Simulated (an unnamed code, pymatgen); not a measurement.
# Which functional gets the lattice constants of Ti right?

Titanium (space group P6₃/mmc, No. 194), a = 2.950 Å and c = 4.686 Å, as measured (Acta Geologica Sinica 87, 1275 (2013)). The cell and the atoms were relaxed at zero pressure with eight functionals in the unnamed code.

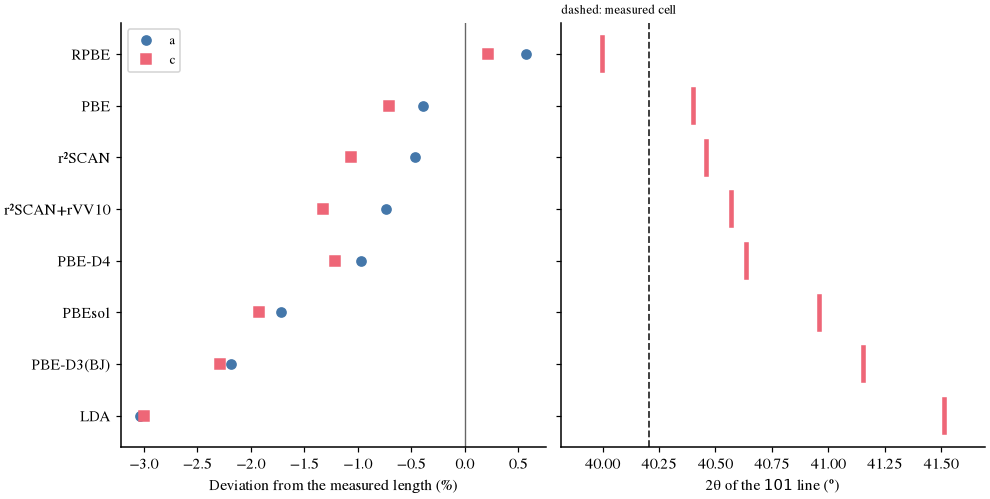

The volume deviates by −8.8 % with LDA, the smallest cell, to +1.4 % with RPBE, the largest. LDA, PBEsol and PBE follow in their usual order: LDA binds most strongly, PBE least. The dispersion correction in PBE-D3(BJ) makes the cell's volume 5.1 % smaller than with PBE alone. In a powder pattern that matters: with Cu Kα radiation (1.5418 Å) the (101) line stands at 40.20° for the measured cell and between 40.00° and 41.51° for the computed ones. The computed cells leave out thermal expansion and zero-point motion, which usually make a real cell slightly larger; the temperature of the measurement isn't recorded.

| functional | a (Å) | c (Å) | volume (%) |
| --- | --- | --- | --- |
| measured | 2.950 | 4.686 |  |
| LDA | 2.861 | 4.546 | −8.8 |
| PBE-D3(BJ) | 2.886 | 4.579 | −6.5 |
| PBEsol | 2.899 | 4.596 | −5.3 |
| PBE-D4 | 2.922 | 4.629 | −3.1 |
| r²SCAN+rVV10 | 2.928 | 4.624 | −2.8 |
| r²SCAN | 2.936 | 4.636 | −2.0 |
| PBE | 2.938 | 4.653 | −1.5 |
| RPBE | 2.967 | 4.696 | +1.4 |

What the underlying runs cost (Ti), all on 4 threads of Arm Neoverse V1, shared host:

| program | run | level | atoms | k-mesh | cutoff | wall time |
| --- | --- | --- | --- | --- | --- | --- |
| pymatgen | X-ray powder pattern | – | – | – | – | 1.4 s |
| unnamed code | cell relaxation | PBE | 2 | 13×13×7 | 420 eV | 4.4 s |
| unnamed code | cell relaxation | LDA | 2 | 13×13×7 | 420 eV | 5 s |
| unnamed code | cell relaxation | PBEsol | 2 | 13×13×7 | 420 eV | 4 s |
| unnamed code | cell relaxation | PBE-D3(BJ) | 2 | 13×13×7 | 420 eV | 5.2 s |
| unnamed code | cell relaxation | PBE-D4 | 2 | 13×13×7 | 420 eV | 4.3 s |
| unnamed code | cell relaxation | RPBE | 2 | 13×13×7 | 420 eV | 4.8 s |
| unnamed code | cell relaxation | r2SCAN | 2 | 13×13×7 | 500 eV | 8.2 s |
| unnamed code | cell relaxation | r2SCAN+rVV10 | 2 | 13×13×7 | 500 eV | 11 s |
